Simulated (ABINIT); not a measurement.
## Completion of the band sum in GW: In2S3 (R-3c)

Wanted: gap and time of In2S3 (R-3c) with truncated and completed band sums.

Main program and level: ABINIT 10.8.3; PBEsol and many-body steps on it, plane waves.

## Step 1: Set-up

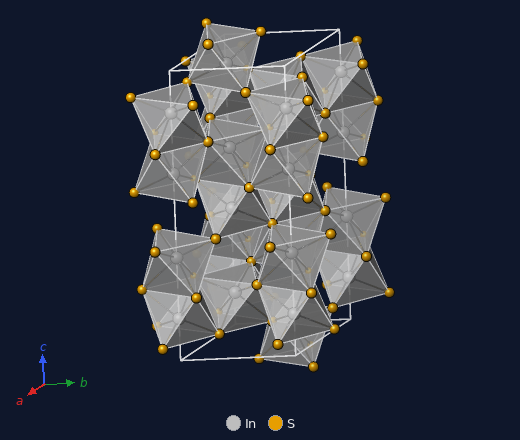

Start, viewed slightly off an axis; indium light grey, sulfur orange. This picture shows the conventional cell, with its axes. Some periodic images of atoms are drawn too.

The cell and positions come from the Crystallography Open Database and are kept as given unless a step says otherwise.

## Step 2: Empty states on the mesh, 2×2×2 mesh, 380 bands

This step: ABINIT 10.8.3; DFT, PBEsol, plane waves, norm-conserving pseudopotentials.

The sums over transitions need many empty states on a uniform mesh; this step solves for them.

Input file run.abi:

```
acell 3*1.0 Angstrom
rprim 
  3.280500000020 1.893997558088 5.856666666700
  -3.280500000020 1.893997558088 5.856666666700
  0.000000000000 -3.787995116177 5.856666666700
ntypat 2
znucl 49 16
natom 10
typat 1 1 1 1 2 2 2 2 2 2
xred 
  0.355000000000 0.355000000000 0.355000000000
  0.145000000000 0.145000000000 0.145000000000
  0.645000000000 0.645000000000 0.645000000000
  0.855000000000 0.855000000000 0.855000000000
  0.560000000000 0.940000000000 0.250000000000
  0.250000000000 0.560000000000 0.940000000000
  0.940000000000 0.250000000000 0.560000000000
  0.440000000000 0.060000000000 0.750000000000
  0.750000000000 0.440000000000 0.060000000000
  0.060000000000 0.750000000000 0.440000000000
pp_dirpath "pseudos"
pseudos "In.upf, S.upf"
ecut 31
ngkpt 2 2 2
nshiftk 1
shiftk 0 0 0
kptopt 1
chksymbreak 0
iscf -2
irdden 1
istwfk *1
nband 380
nbdbuf 34
tolwfr 1e-09
nstep 60
prtvol 0
indata_prefix "in"
outdata_prefix "out"
tmpdata_prefix "tmp"
```

Started as:

```sh
OMP_NUM_THREADS=1 mpirun -n 8 abinit run.abi > log
```

Numbers of over 12 decimals in the logs are rounded to 6 here.

What it wrote:

```text
.Version 10.8.3 of ABINIT. v10.8.2 released Aug 2026.

 Symmetries : space group R-3 c (#167); Bravais hR (rhombohedral)
[... echo of the input left out ...]
== DATASET  1 ==================================================================
-   mpi_nproc: 8, omp_nthreads: 1 (-1 if OMP is not activated)
-    --> not optimal distribution: autoparal keyword recommended in input file <--

--- !DatasetInfo
iteration_state: {dtset: 1, }
dimensions: {natom: 10, nkpt: 4, mband: 380, nsppol: 1, nspinor: 1, nspden: 1, mpw: 12219, }
cutoff_energies: {ecut:  31.0, pawecutdg:  -1.0, }
[...]
2.56941    2.57588    2.59149    2.60973    2.60973    2.62970    2.62972    2.63297
   2.63469    2.64560    2.64593    2.65658    2.66421    2.66515    2.67029    2.67532
   2.67745    2.69422    2.69701    2.70232
 prteigrs : prtvol=0 or 1, do not print more k-points.

== END DATASET(S) ==============================================================
================================================================================

 -outvars: echo values of variables after computation  --------
            nband         380
             nkpt           4
          spgroup         167
 [... the other variables as echoed above ...]

 Calculation completed.
```

The job ended after 5.6 min (8 MPI ranks of AMD EPYC 9R45, shared host; peak memory 1.2 GiB).

Numbers from this step:

```yaml
gap: 0.6106 eV
k_of_the_valence_top: 0.5, 0, 0
k_of_the_conduction_bottom: 0, 0, 0
least_direct_gap: 0.6857 eV
k_points_computed: 4
lowest_point_of_the_top_converged_band_above_the_valence_top: 62.9810 eV
```

On this mesh the gap is 0.611 eV.

The density comes from a self-consistent run that is not shown.

## Step 3: Screening, 2×2×2 mesh, 346 bands, screening to 152.4 eV

The RPA dielectric matrix is built and inverted for each q.

This step: RPA screening on PBEsol, plane waves, norm-conserving pseudopotentials.

Edit run.abi of step 2 so:

```diff
@@ -28,10 +28,11 @@
 chksymbreak 0
-iscf -2
-irdden 1
 istwfk *1
-nband 380
-nbdbuf 34
-tolwfr 1e-09
-nstep 60
-prtvol 0
+occopt 1
+irdwfk 1
+optdriver 3
+nband 346
+ecuteps 5.6
+inclvkb 2
+awtr 1
+symchi 1
 indata_prefix "in"
```

What it wrote:

```text
.Version 10.8.3 of ABINIT. v10.8.2 released Aug 2026.

 Symmetries : space group R-3 c (#167); Bravais hR (rhombohedral)
[... echo of the input left out ...]
== DATASET  1 ==================================================================
-   mpi_nproc: 8, omp_nthreads: 1 (-1 if OMP is not activated)

--- !DatasetInfo
iteration_state: {dtset: 1, }
dimensions: {natom: 10, nkpt: 4, mband: 346, nsppol: 1, nspinor: 1, nspden: 1, mpw: 12219, }
cutoff_energies: {ecut:  31.0, pawecutdg:  -1.0, }
electrons: {nelect:   8.80000000E+01, charge:   0.00000000E+00, occopt:   1.00000000E+00, tsmear:   1.00000000E-02, }

 SCREENING: Calculation of the susceptibility and dielectric matrices

 Based on a program developped by R.W. Godby, V. Olevano, G. Onida, and L. Reining.
 Incorporated in ABINIT by V. Olevano, G.-M. Rignanese, and M. Torrent.
.Using double precision arithmetic ; gwpc =  8

[... cell and pseudopotentials left out ...]
--------------------------------------------------------------------------------

 ==== K-mesh for the wavefunctions ====
 Number of points in the irreducible wedge :     4
[... list of points left out ...]
 Together with 12 symmetry operations and time-reversal symmetry
 yields     8 points in the full Brillouin Zone.

 ==== Q-mesh for the screening function ====
 Number of points in the irreducible wedge :     4
[... list of points left out ...]
 Together with 12 symmetry operations and time-reversal symmetry
 yields     8 points in the full Brillouin Zone.

 setmesh: FFT mesh size selected  =    48x   48x   48
          total number of points  =       110592

 vcoul_init : cutoff-mode = AUXILIARY_FUNCTION
 q-points for optical limit:   1
     1)      0.000010    0.000020    0.000030

- screening: taking advantage of time-reversal symmetry
- Maximum band index for partially occupied states nbvw = 44
- Remaining bands to be divided among processors   nbcw = 302
- Number of bands treated by each node ~37

 Number of electrons calculated from density =   88.0000; Expected =   88.0000
 average of density, n =  0.059726
 r_s =    1.5870
 omega_plasma =   23.5743 [eV]

 calculating chi0 at frequencies [eV] :
  1    0.000000E+00    0.000000E+00
  2    0.000000E+00    2.357426E+01

--------------------------------------------------------------------------------
  q-point number  1        q = ( 0.000000, 0.000000, 0.000000) [r.l.u.]
--------------------------------------------------------------------------------
[... chi0 elements left out ...]
 For q-point:  0.000010 0.000020 0.000030
  dielectric constant =  41.6978
  dielectric constant without local fields =  43.8355

  Average fulfillment of the sum rule on Im[epsilon] for q-point    1 :     79.30  [%]
[... wings left out ...]
  q-point number  2        q = ( 0.500000, 0.000000, 0.000000) [r.l.u.]
--------------------------------------------------------------------------------
[... chi0 elements left out ...]
  Average fulfillment of the sum rule on Im[epsilon] for q-point    2 :     85.22  [%]

 [... 2 further q-points ...]
```

Elapsed: 2.5 min, on 8 MPI ranks; peak memory 6.7 GiB; 20 min of CPU time.

Numbers from this step:

| Property | Result |
| --- | --- |
| ε∞ with local fields, on this mesh, along the program's q direction | 41.70 |
| the same without local fields | 43.84 |
| plasma frequency | 23.57 eV |
| plane waves in the screening matrix | 941 |

Local fields lower ε∞ by 5 %. On a Γ-centred mesh this coarse the value itself is usually too large, while a short band sum pulls it down.

## Step 4: 346 bands

The self-energy is evaluated for the states that the input lists, and the levels follow from it, in one-shot runs by the linearised quasiparticle equation.

This step: G0W0 on PBEsol, plane waves, norm-conserving pseudopotentials.

Edit run.abi of step 3 so:

```diff
@@ -31,8 +31,17 @@
 irdwfk 1
-optdriver 3
+optdriver 4
 nband 346
+gwcalctyp 0
+ecutsigx 31
+symsigma 1
+nkptgw 2
+kptgw 
+  0.5000000000 0.0000000000 0.0000000000
+  0.0000000000 0.0000000000 0.0000000000
+bdgw 
+  43 46
+  43 46
 ecuteps 5.6
-inclvkb 2
-awtr 1
-symchi 1
+irdscr 1
+ppmodel 1
 indata_prefix "in"
```

What it wrote:

```text
.Version 10.8.3 of ABINIT. v10.8.2 released Aug 2026.

 Symmetries : space group R-3 c (#167); Bravais hR (rhombohedral)
[... echo of the input left out ...]
== DATASET  1 ==================================================================
-   mpi_nproc: 8, omp_nthreads: 1 (-1 if OMP is not activated)

--- !DatasetInfo
iteration_state: {dtset: 1, }
dimensions: {natom: 10, nkpt: 4, mband: 346, nsppol: 1, nspinor: 1, nspden: 1, mpw: 12219, }
cutoff_energies: {ecut:  31.0, pawecutdg:  -1.0, }
electrons: {nelect:   8.80000000E+01, charge:   0.00000000E+00, occopt:   1.00000000E+00, tsmear:   1.00000000E-02, }

 SIGMA: Calculation of the GW corrections

 Based on a program developped by R.W. Godby, V. Olevano, G. Onida, and L. Reining.
 Incorporated in ABINIT by V. Olevano, G.-M. Rignanese, and M. Torrent.
.Using double precision arithmetic ; gwpc =  8

[... cell and pseudopotentials left out ...]
--------------------------------------------------------------------------------

 ==== K-mesh for the wavefunctions ====
 Number of points in the irreducible wedge :     4
[... list of points left out ...]
 Together with 12 symmetry operations and time-reversal symmetry
 yields     8 points in the full Brillouin Zone.

 ==== Q-mesh for screening function ====
 Number of points in the irreducible wedge :     4
[... list of points left out ...]
 Together with 12 symmetry operations and time-reversal symmetry
 yields     8 points in the full Brillouin Zone.

 vcoul_init : cutoff-mode = AUXILIARY_FUNCTION
 q-points for optical limit:   1
     1)      0.000010    0.000020    0.000030
 setmesh: FFT mesh size selected  =    72x   72x   72
          total number of points  =       373248

 Number of electrons calculated from density =   88.0000; Expected =   88.0000
 average of density, n =  0.059726
 r_s =    1.5870
 omega_plasma =   23.5743 [eV]

 === KS Band Gaps ===
  >>>> For spin  1
   Minimum direct gap =   0.6855 [eV], located at k-point      :   0.0000  0.0000  0.0000
   Fundamental gap    =   0.6104 [eV], Top of valence bands at :   0.5000  0.0000  0.0000
                                       Bottom of conduction at :   0.0000  0.0000  0.0000
 SIGMA fundamental parameters:
 PLASMON POLE MODEL  1
 number of plane-waves for SigmaX                12219
 number of plane-waves for SigmaC and W            941
 number of plane-waves for wavefunctions         12219
 number of bands                                   346
 number of independent spin polarizations            1
 number of spinorial components                      1
 number of k-points in IBZ                           4
 number of q-points in IBZ                           4
 number of symmetry operations                      12
 number of k-points in BZ                            8
 number of q-points in BZ                            8
 number of frequencies for dSigma/dE                 9
 frequency step for dSigma/dE [eV]                0.25
 number of omega for Sigma on real axis              0
 max omega for Sigma on real axis  [eV]           0.00
 zcut for avoiding poles [eV]                     0.10

 EPSILON^-1 parameters (SCR file):
 dimension of the eps^-1 matrix on file            941
 dimension of the eps^-1 matrix used               941
 number of plane-waves for wavefunctions         12219
 number of bands                                   346
 number of q-points in IBZ                           4
 number of frequencies                               2
 number of real frequencies                          1
 number of imag frequencies                          1

 matrix elements of self-energy operator (all in [eV])

 Perturbative Calculation

--- !SelfEnergy_ee
iteration_state: {dtset: 1, }
kpoint     : [   0.500,    0.000,    0.000, ]
spin       : 1
KS_gap     :    2.398
QP_gap     :    2.855
Delta_QP_KS:    0.457
data: !SigmaeeData |
     Band     E0 <VxcDFT>   SigX SigC(E0)      Z dSigC/dE  Sig(E)    E-E0       E
       43   4.173 -13.255 -15.488   2.080   0.770  -0.299 -13.372  -0.118   4.055
       44   4.173 -13.255 -15.488   2.080   0.770  -0.299 -13.372  -0.118   4.055
       45   6.570 -12.226  -8.492  -3.305   0.793  -0.262 -11.886   0.339   6.910
       46   6.570 -12.226  -8.492  -3.305   0.793  -0.262 -11.886   0.339   6.910

--- !SelfEnergy_ee
iteration_state: {dtset: 1, }
kpoint     : [   0.000,    0.000,    0.000, ]
spin       : 1
KS_gap     :    0.685
QP_gap     :    1.213
Delta_QP_KS:    0.528
data: !SigmaeeData |
     Band     E0 <VxcDFT>   SigX SigC(E0)      Z dSigC/dE  Sig(E)    E-E0       E
       43   4.098 -13.116 -15.484   2.139   0.769  -0.301 -13.292  -0.176   3.921
       44   4.098 -13.116 -15.484   2.139   0.769  -0.301 -13.292  -0.176   3.921
       45   4.783 -12.975  -9.150  -3.383   0.795  -0.257 -12.624   0.351   5.135
       46   6.558 -12.534  -9.099  -3.079   0.786  -0.272 -12.254   0.280   6.838

== END DATASET(S) ==============================================================
================================================================================

 -outvars: echo values of variables after computation  --------
           etotal      0.0000000000E+00
            nband         346
             nkpt           4
          spgroup         167
 [... the other variables as echoed above ...]

 Calculation completed.
```

The job ended after 52 s (8 MPI ranks; peak memory 5.6 GiB).

This step gave:

| Property | Result |
| --- | --- |
| G0W0 gap on the points computed | 1.08 eV |
| starting gap on the mesh | 0.6106 eV |
| k of the valence top | 0.5, 0, 0 |
| k of the conduction bottom | 0, 0, 0 |
| Z at the valence top | 0.77 |
| Z at the conduction bottom | 0.795 |
| least direct G0W0 gap on the computed points | 1.214 eV |

The gap on the mesh goes from 0.61 eV to 1.08 eV, a correction of +0.47 eV.

## Step 5: Screening, 2×2×2 mesh, 71 bands, screening to 152.4 eV

This step: RPA screening on PBEsol, plane waves, norm-conserving pseudopotentials.

Edit run.abi of step 4 so:

```diff
@@ -31,17 +31,8 @@
 irdwfk 1
-optdriver 4
-nband 346
-gwcalctyp 0
-ecutsigx 31
-symsigma 1
-nkptgw 2
-kptgw 
-  0.5000000000 0.0000000000 0.0000000000
-  0.0000000000 0.0000000000 0.0000000000
-bdgw 
-  43 46
-  43 46
+optdriver 3
+nband 71
 ecuteps 5.6
-irdscr 1
-ppmodel 1
+inclvkb 2
+awtr 1
+symchi 1
 indata_prefix "in"
```

What it wrote:

```text
.Version 10.8.3 of ABINIT. v10.8.2 released Aug 2026.

 Symmetries : space group R-3 c (#167); Bravais hR (rhombohedral)
[... echo of the input left out ...]
== DATASET  1 ==================================================================
-   mpi_nproc: 8, omp_nthreads: 1 (-1 if OMP is not activated)

--- !DatasetInfo
iteration_state: {dtset: 1, }
dimensions: {natom: 10, nkpt: 4, mband: 71, nsppol: 1, nspinor: 1, nspden: 1, mpw: 12219, }
cutoff_energies: {ecut:  31.0, pawecutdg:  -1.0, }
electrons: {nelect:   8.80000000E+01, charge:   0.00000000E+00, occopt:   1.00000000E+00, tsmear:   1.00000000E-02, }

 SCREENING: Calculation of the susceptibility and dielectric matrices

 Based on a program developped by R.W. Godby, V. Olevano, G. Onida, and L. Reining.
 Incorporated in ABINIT by V. Olevano, G.-M. Rignanese, and M. Torrent.
.Using double precision arithmetic ; gwpc =  8

[... cell and pseudopotentials left out ...]
--------------------------------------------------------------------------------

 ==== K-mesh for the wavefunctions ====
 Number of points in the irreducible wedge :     4
[... list of points left out ...]
 Together with 12 symmetry operations and time-reversal symmetry
 yields     8 points in the full Brillouin Zone.

 ==== Q-mesh for the screening function ====
 Number of points in the irreducible wedge :     4
[... list of points left out ...]
 Together with 12 symmetry operations and time-reversal symmetry
 yields     8 points in the full Brillouin Zone.

 setmesh: FFT mesh size selected  =    48x   48x   48
          total number of points  =       110592

 vcoul_init : cutoff-mode = AUXILIARY_FUNCTION
 q-points for optical limit:   1
     1)      0.000010    0.000020    0.000030

- screening: taking advantage of time-reversal symmetry
- Maximum band index for partially occupied states nbvw = 44
- Remaining bands to be divided among processors   nbcw = 27
- Number of bands treated by each node ~3

 Number of electrons calculated from density =   88.0000; Expected =   88.0000
 average of density, n =  0.059726
 r_s =    1.5870
 omega_plasma =   23.5743 [eV]

 calculating chi0 at frequencies [eV] :
  1    0.000000E+00    0.000000E+00
  2    0.000000E+00    2.357426E+01

--------------------------------------------------------------------------------
  q-point number  1        q = ( 0.000000, 0.000000, 0.000000) [r.l.u.]
--------------------------------------------------------------------------------
[... chi0 elements left out ...]
 For q-point:  0.000010 0.000020 0.000030
  dielectric constant =  40.8629
  dielectric constant without local fields =  43.5763

  Average fulfillment of the sum rule on Im[epsilon] for q-point    1 :     19.46  [%]
[... wings left out ...]
  q-point number  2        q = ( 0.500000, 0.000000, 0.000000) [r.l.u.]
--------------------------------------------------------------------------------
[... chi0 elements left out ...]
  Average fulfillment of the sum rule on Im[epsilon] for q-point    2 :     27.68  [%]

 [... 2 further q-points ...]
```

Wall time 22 s (8 MPI ranks); peak memory 4.5 GiB; 2.9 min of CPU time.

Numbers from this step:

```yaml
eps_infinity_with_local_fields_on_this_mesh_along_the_program_s_q_direction: 40.86
the_same_without_local_fields: 43.58
plasma_frequency: 23.57 eV
plane_waves_in_the_screening_matrix: 941
```

(Part 1 of 2 ends here.)

[Paths, hosts, dates, memory and timing lines, banners, echoed tables and standing remarks are left out of the program output.]

[Logs are printed without paths, hosts, clocks, repeated set-up lines and the standing remarks that a program may print on its own settings, such as how far it seeks lower states.]

[Runs of the session that timed out or met a known fault of the program may be left out.]

[Hosts, paths, dates, database ids (printed as entryN), source tags and the programs' standing remarks are cut or masked in the printed files.]

[G0W0 gaps are taken among the corrected bands and points alone; a level outside them can change the order at an edge.]

[Where the unnamed code stands beside ABINIT at settings called matched, ABINIT's density can come from a denser mesh and the files from another edition; pairs whose starting gaps differed by over 0.03 eV were left out, so agreement reads better than it is.]
